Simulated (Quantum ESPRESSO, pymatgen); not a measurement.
# SnO (Romarchite): relaxed cells against the measured structure, part 2 of 2

A determination of SnO (Romarchite) (doi:10.1016/0022-4596(81)90068-2, 1981; from the Crystallography Open Database) has the symmetry P4/nmm by its coordinates and, in the standard setting, a = 3.7986 Å, c = 4.8408 Å; the temperature isn't stated. Of 3 other database entries left by a screen for date, conditions and known doubts (one for each paper, copies merged, outliers from papers on other subjects dropped), 2 agree within 0.3 % on the edges; their volumes differ by +0.1 to +3.8 %. The database also has entries of this formula in Cmc2_1, which weren't examined. The calculations give a static lattice, without the thermal and zero-point expansion that the measured cell holds, so a cell somewhat smaller than measured can be the better one. The base settings aren't converged: a higher cutoff moves the PBE volume by -4.1 %. How near does each level of theory come, and at what cost?

Plane-wave DFT relaxations.

So far, conv a (Å): step 2 (PBE, the base run (Quantum ESPRESSO, GBRV 1.5 ultrasoft)) 3.87; step 3 (LDA) 3.77; step 4 (vdW-DF-cx) 3.82.

### 5. PBE, fixed cell

Level of this step: DFT, PBE, plane waves, GBRV 1.5 ultrasoft potentials, scalar-relativistic, no spin, ions relaxed in the starting cell, no thermal or zero-point expansion (Quantum ESPRESSO).

Holding the measured cell shows how hard the functional pushes on it, and relaxing the atoms shows whether the given positions are at rest.

pw.in reads:

```
&control
  calculation = 'relax'
  pseudo_dir = './'
  outdir = './tmp'
  disk_io = 'none'
  tstress = .true.
  tprnfor = .true.
  forc_conv_thr = 3.89e-04
  etot_conv_thr = 1.0e-4
  nstep = 60
/
&system
  ibrav = 0
  nat = 4
  ntyp = 2
  ecutwfc = 40
  ecutrho = 240
  occupations = 'smearing'
  smearing = 'fd'
  degauss = 0.00367
/
&electrons
  conv_thr = 2.0e-08
  mixing_beta = 0.4
  electron_maxstep = 120
/
&ions
/
ATOMIC_SPECIES
  Sn 118.710 sn_pbe_v1.4.uspp.F.UPF
  O 15.999 o_pbe_v1.2.uspp.F.UPF
CELL_PARAMETERS angstrom
  3.79860000 0.00000000 0.00000000
  0.00000000 3.79860000 0.00000000
  0.00000000 0.00000000 4.84080000
ATOMIC_POSITIONS crystal
  Sn 0.50000000 0.00000000 0.23690000
  Sn 0.00000000 0.50000000 0.76310000
  O 0.00000000 0.00000000 0.00000000
  O 0.50000000 0.50000000 0.00000000
K_POINTS automatic
  7 7 6 0 0 0
```

On the command line:

```sh
OMP_NUM_THREADS=1 mpirun -n 4 pw.x -nk 4 -in pw.in > pw.x.log
```

The program printed:

```text
[banner, memory and clock lines left out]
Program PWSCF v.7.5 starts

          URL

     Message from routine setup:
     using ibrav=0 with symmetry is DISCOURAGED, use correct ibrav instead

     G-vector sticks info

     bravais-lattice index     =            0
     lattice parameter (alat)  =       7.1783  a.u.
     unit-cell volume          =     471.3688 (a.u.)^3
     number of atoms/cell      =            4
[...]
End of BFGS Geometry Optimization

     Final energy             =    -383.1526721685 Ry

     File ./tmp/pwscf.bfgs deleted, as requested
Begin final coordinates

ATOMIC_POSITIONS (crystal)
[...]
O                0.0000000000        0.0000000000        0.0000000000
O                0.5000000000        0.5000000000       -0.0000000000
End final coordinates

     Message from routine punch:
     Nothing written, as per user request (disk_io='none')

     [... timings left out ...]
[key lines of the parts left out:]
!    total energy              =    -383.15267217 Ry
the Fermi energy is    10.1461 ev
convergence has been achieved in   7 iterations
```

Elapsed: 33 s, on 4 MPI ranks of Arm Neoverse V1, shared host; peak memory 0.34 GiB; 2.2 min of CPU time.

Fixed cell: the pressure is +3.1 GPa, so this level wants a larger cell; atoms move by 0.028 Å at most.

### 6. rVV10

rVV10 joins a stiff exchange to a nonlocal correlation term; it runs on the PBE potentials.

Changes to pw.in since step 5:

```diff
@@ -1,3 +1,3 @@
 &control
-  calculation = 'relax'
+  calculation = 'vc-relax'
   pseudo_dir = './'
@@ -20,2 +20,3 @@
   degauss = 0.00367
+  input_dft = 'rvv10'
 /
@@ -27,2 +28,5 @@
 &ions
+/
+&cell
+  press_conv_thr = 0.15
 /
```

The program printed:

```text
[banner, memory and clock lines left out]
Program PWSCF v.7.5 starts

          URL

     IMPORTANT: XC functional enforced from input :
     Exchange-correlation= RVV10
                           (   1   4  13   4  26   0   0)
     Any further DFT definition will be discarded
     Please, verify this is what you really want

     Message from routine setup:
     using ibrav=0 with symmetry is DISCOURAGED, use correct ibrav instead

     G-vector sticks info
[...]
SCF correction compared to forces is large: reduce conv_thr to get better values

     Computing stress (Cartesian axis) and pressure

          total   stress  (Ry/bohr**3)                   (kbar)     P=        0.30
[...]
0.00000000   0.00000274   0.00000000            0.00        0.40        0.00
   0.00000000   0.00000000   0.00000073            0.00        0.00        0.11

     Message from routine punch:
     Nothing written, as per user request (disk_io='none')

     [... timings left out ...]
[key lines of the parts left out:]
!    total energy              =    -383.71917096 Ry
the Fermi energy is     9.1636 ev
convergence has been achieved in  12 iterations
```

Wall time 2.2 min (4 MPI ranks); peak memory 0.48 GiB; 8.8 min of CPU time.

Conventional cell: a = 3.8879 Å (+2.35 %), c = 4.9270 Å (+1.78 %); volume 18.619 Å³ an atom.

rVV10: volume error +6.6 %, against +7.2 % for PBE; the edges move by 1.56 % at most.

### 7. rev-vdW-DF2

rev-vdW-DF2 pairs the second vdW-DF kernel with a softer exchange; it runs on the PBE potentials.

Changes to pw.in since step 6:

```diff
@@ -20,3 +20,3 @@
   degauss = 0.00367
-  input_dft = 'rvv10'
+  input_dft = 'vdw-df2-b86r'
 /
```

The program printed:

```text
[banner, memory and clock lines left out]
Program PWSCF v.7.5 starts

          URL

     IMPORTANT: XC functional enforced from input :
     Exchange-correlation= VDW-DF2-B86R
                           (   1   4  26   0   2   0   0)
     Any further DFT definition will be discarded
     Please, verify this is what you really want

     Message from routine setup:
     using ibrav=0 with symmetry is DISCOURAGED, use correct ibrav instead

[...]
0.00000000   0.00000000  -0.00000169            0.00        0.00       -0.25

     Message from routine punch:
     Nothing written, as per user request (disk_io='none')

     [... timings left out ...]
Note: The following floating-point exceptions are signalling: IEEE_UNDERFLOW_FLAG
Note: The following floating-point exceptions are signalling: IEEE_UNDERFLOW_FLAG
Note: The following floating-point exceptions are signalling: IEEE_UNDERFLOW_FLAG
Note: The following floating-point exceptions are signalling: IEEE_UNDERFLOW_FLAG
[key lines of the parts left out:]
!    total energy              =    -383.20256779 Ry
the Fermi energy is     9.5473 ev
convergence has been achieved in  13 iterations
```

Wall time 1.9 min (4 MPI ranks); peak memory 0.45 GiB; 7.5 min of CPU time.

Conventional cell: a = 3.8488 Å (+1.32 %), c = 4.8660 Å (+0.52 %); volume 18.020 Å³ an atom.

rev-vdW-DF2: volume error +3.2 %, against +7.2 % for PBE; the edges move by 2.77 % at most.

### 8. PBE (QE, PseudoDojo)

Quantum ESPRESSO runs PBE again with another set of potentials, PseudoDojo 0.4.1 norm-conserving, and a cutoff of 1143 eV that wasn't tested.

Changes to pw.in since step 7:

```diff
@@ -15,4 +15,4 @@
   ntyp = 2
-  ecutwfc = 40
-  ecutrho = 240
+  ecutwfc = 84
+  ecutrho = 336
   occupations = 'smearing'
@@ -20,3 +20,2 @@
   degauss = 0.00367
-  input_dft = 'vdw-df2-b86r'
 /
@@ -33,4 +32,4 @@
 ATOMIC_SPECIES
-  Sn 118.710 sn_pbe_v1.4.uspp.F.UPF
-  O 15.999 o_pbe_v1.2.uspp.F.UPF
+  Sn 118.710 Sn.upf
+  O 15.999 O.upf
 CELL_PARAMETERS angstrom
```

The program printed:

```text
[banner, memory and clock lines left out]
Program PWSCF v.7.5 starts

          URL

     Message from routine setup:
     using ibrav=0 with symmetry is DISCOURAGED, use correct ibrav instead

     G-vector sticks info

     bravais-lattice index     =            0
     lattice parameter (alat)  =       7.1783  a.u.
     unit-cell volume          =     471.3688 (a.u.)^3
     number of atoms/cell      =            4
[...]
Total force =     0.000040     Total SCF correction =     0.000004

     Computing stress (Cartesian axis) and pressure

          total   stress  (Ry/bohr**3)                   (kbar)     P=        0.61
[...]
0.00000000   0.00000358   0.00000000            0.00        0.53        0.00
   0.00000000   0.00000000   0.00000525            0.00        0.00        0.77

     Message from routine punch:
     Nothing written, as per user request (disk_io='none')

     [... timings left out ...]
[key lines of the parts left out:]
!    total energy              =    -381.42786811 Ry
the Fermi energy is     9.3093 ev
convergence has been achieved in  13 iterations
```

Wall time 5.3 min (4 MPI ranks); peak memory 0.43 GiB.

Conventional cell: a = 3.8760 Å (+2.04 %), c = 5.0324 Å (+3.96 %); volume 18.900 Å³ an atom.

PBE (QE, PseudoDojo): volume error +8.2 %, against +7.2 % for PBE; the edges move by 0.55 % at most; the base run's own cutoff isn't converged, which accounts for part at most of it.

### 9. PBE-D3(BJ)

Semilocal functionals miss long-range dispersion, so an attractive term is added, which should shrink the cell.

Changes to pw.in since step 8:

```diff
@@ -15,4 +15,4 @@
   ntyp = 2
-  ecutwfc = 84
-  ecutrho = 336
+  ecutwfc = 40
+  ecutrho = 240
   occupations = 'smearing'
@@ -20,2 +20,5 @@
   degauss = 0.00367
+  vdw_corr = 'dft-d3'
+  dftd3_version = 4
+  dftd3_threebody = .false.
 /
@@ -32,4 +35,4 @@
 ATOMIC_SPECIES
-  Sn 118.710 Sn.upf
-  O 15.999 O.upf
+  Sn 118.710 sn_pbe_v1.4.uspp.F.UPF
+  O 15.999 o_pbe_v1.2.uspp.F.UPF
 CELL_PARAMETERS angstrom
```

The program printed:

```text
[banner, memory and clock lines left out]
Program PWSCF v.7.5 starts

          URL

     Message from routine setup:
     using ibrav=0 with symmetry is DISCOURAGED, use correct ibrav instead

     G-vector sticks info

     bravais-lattice index     =            0
     lattice parameter (alat)  =       7.1783  a.u.
     unit-cell volume          =     471.3688 (a.u.)^3
     number of atoms/cell      =            4
[...]
SCF correction compared to forces is large: reduce conv_thr to get better values

     Computing stress (Cartesian axis) and pressure

          total   stress  (Ry/bohr**3)                   (kbar)     P=        0.65
[...]
0.00000000   0.00000176   0.00000000            0.00        0.26        0.00
   0.00000000   0.00000000   0.00000979            0.00        0.00        1.44

     Message from routine punch:
     Nothing written, as per user request (disk_io='none')

     [... timings left out ...]
[key lines of the parts left out:]
!    total energy              =    -383.22255908 Ry
the Fermi energy is    10.0870 ev
convergence has been achieved in  13 iterations
```

It took 2 min on 4 MPI ranks; peak memory 0.39 GiB; 8 min of CPU time.

Conventional cell: a = 3.8380 Å (+1.04 %), c = 4.7344 Å (-2.20 %); volume 17.434 Å³ an atom.

PBE-D3(BJ): volume error -0.2 %, against +7.2 % for PBE; the edges move by 5.40 % at most.

### 10. All runs together

| run | Δa (%) | Δc (%) | c/a | ΔV (%) | largest atom shift from the start (Å) | wall time |
| --- | --- | --- | --- | --- | --- | --- |
| PBE | +1.82 | +3.39 | 1.2940 | +7.2 | 0.026 | 1.9 min |
| LDA | -0.88 | -5.70 | 1.2124 | -7.4 | 0.063 | 1.7 min |
| vdW-DF-cx | +0.62 | -3.17 | 1.2263 | -2.0 | 0.045 | 2.4 min |
| rVV10 | +2.35 | +1.78 | 1.2672 | +6.6 | 0.001 | 2.2 min |
| rev-vdW-DF2 | +1.32 | +0.52 | 1.2643 | +3.2 | 0.006 | 1.9 min |
| PBE (QE, PseudoDojo) | +2.04 | +3.96 | 1.2984 | +8.2 | 0.033 | 5.3 min |
| PBE-D3(BJ) | +1.04 | -2.20 | 1.2336 | -0.2 | 0.037 | 2 min |

The measured c/a is 1.2744. Shifts are changes of fractional coordinates times the final cell. Quantum ESPRESSO times are on 4 MPI ranks of Arm Neoverse V1, shared host.

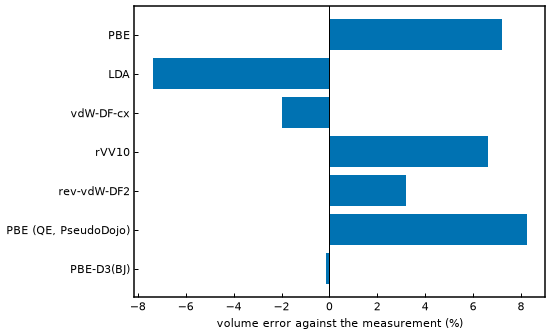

Volume error of each run; bars to the left are cells smaller than measured.

### 11. Results

| Quantity | Value |
| --- | --- |
| measured volume | 17.462 Å³ an atom |
| range over the levels shown, base settings | -7.4 to +7.2 % |
| a, PBE-D3(BJ) | 3.8380 Å (measured 3.7986 Å) |
| c, PBE-D3(BJ) | 4.7344 Å (measured 4.8408 Å) |

In words: Among the levels shown here at base settings, second runs of a level in another program or with other potentials apart, nearest the measured volume is PBE-D3(BJ) (-0.2 %) and furthest LDA (-7.4 %). Thermal and zero-point motion add to the measured volume, from a few tenths of a percent in stiff or open networks to a few percent in soft salts, soft metals and crystals of the lightest elements, and a static lattice lacks it, so the fair target lies somewhat below the measured value, by an amount that wasn't calculated. The other entries differ from the reference by up to 3.8 % in volume. The order among levels that lie close together is therefore not settled, and convergence was looked at for the base level at most. LDA and PBE bracket the measured volume, as they mostly do. Dispersion changes the volume by -7.3 points in PBE-D3(BJ). PBE (QE, PseudoDojo) lands +1.0 points from the PBE run with GBRV potentials (single edges by up to 0.6 %); the base run's own cutoff isn't converged, which accounts for part at most of it. The error isn't isotropic: the best volume hides -2.2 % on c and +1.0 % on a. The levels differ most on c (a spread of 9.1 points, against 3.2 on a), the soft direction of this structure. A further PBE run with a higher cutoff moved an edge by 3.06 % and the volume by -4.1 %, so the base settings aren't converged to better than that, and agreement or rank within it isn't safe. The structure is made of layers or chains that weak forces hold together. Along that direction a level without dispersion stops on a nearly flat energy surface, so its cell there is poorly defined and sensitive to settings. Among the Quantum ESPRESSO levels shown, wall times run from 1.7 min (LDA) to 2.4 min (vdW-DF-cx); they depend on the number of relaxation steps and on a shared host as well as on the functional. The series held 8 more runs that this account leaves out, of which 2 used unsound settings on purpose. A further level at base settings is among them, so «nearest», «furthest» and the ranges hold for the levels shown alone.

[Logs are printed without paths, hosts, clocks, repeated set-up lines and the standing remarks that a program may print on its own settings, such as how far it seeks lower states.]

[Hosts, paths, dates, database ids (printed as entryN), source tags and the programs' standing remarks are cut or masked in the printed files.]

[Quantum ESPRESSO's closing line is left out.]
